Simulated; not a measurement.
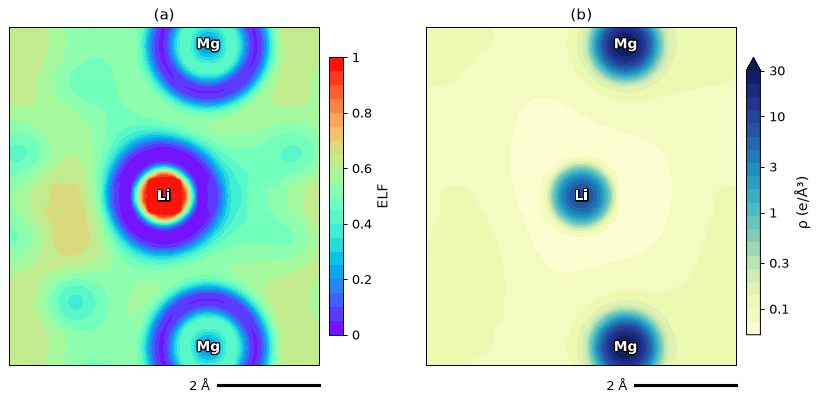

Figure 1: LiMg$_{3}$. (a) electron localisation function; (b) valence charge density (pseudo) on the (110) plane of the conventional cell.

Space group P1; a structure from a database of computed crystals, not necessarily the ambient phase; changed on purpose from its base cell (one atom moved); not relaxed (largest force 0.5 eV/Å); computed without spin polarisation.

Theory: DFT PBEsol, scalar-relativistic, plane waves, PAW.

Core electrons are frozen (PAW), and the valence fields are smoothed inside the atomic spheres.

Input file:

```
crystal:
  lattice:
    - [3.16985556, 0.0, 0.0]
    - [0.0, 5.04986186, 0.0]
    - [0.0, 0.0, 5.40972898]
  atoms:
    - { symbol: Li, position: [0.5, 0.0, 0.16779469] }
    - { symbol: Mg, position: [0.0, 0.0, 0.66835975] }
    - { symbol: Mg, position: [0.0, 0.5, 0.32960376] }
    - { symbol: Mg, position: [0.4960313649, 0.4722012198, 0.8247486524] }
basis:
  ecutwfc: 420
kpoints:
  mp_grid: { grid: [14, 8, 8] }
hamiltonian:
  xc: pbesol
scf:
  occupations: { method: gaussian, width: 0.1 }
output:
  forces: true
  stress: true
  eigenvalues: true
  write_density: true
  write_potential: true
  elf: true
  volumetric_format: npy
```

Command:

```sh
dft run input.yaml --threads 1 --pin off --max-ram 1331MiB --backend cpu --events-out ev --progress --plain --runs-dir out
```

Below, planes, directions and counts refer to the conventional cell (a = 3.17 Å, b = 5.05 Å, c = 5.41 Å, α = 90.00°, β = 90.00°, γ = 90.00°).

Question: What does the map show?

Answer:
- The plane passes through Li and Mg nuclei.
- Li–Mg (3.11 Å): ρ is about 0.08 e/Å³ halfway, with its minimum of 0.06 e/Å³ about 1.0 Å from Li; the ELF reaches about 0.55 near the midpoint.
- Between the atoms the lowest density in this plane is 0.05 e/Å³.
- The features right at Li lie inside the PAW spheres, where the map follows smoothed inner orbitals and isn't to be read closely.

Question: Metal or insulator at this level of theory?

Answer: It is metallic or semimetallic at this level of theory: no gap opens.

The PBEsol single point behind this (4 atoms in its input) took 86 s on one thread (processor not recorded). The program was a development build.
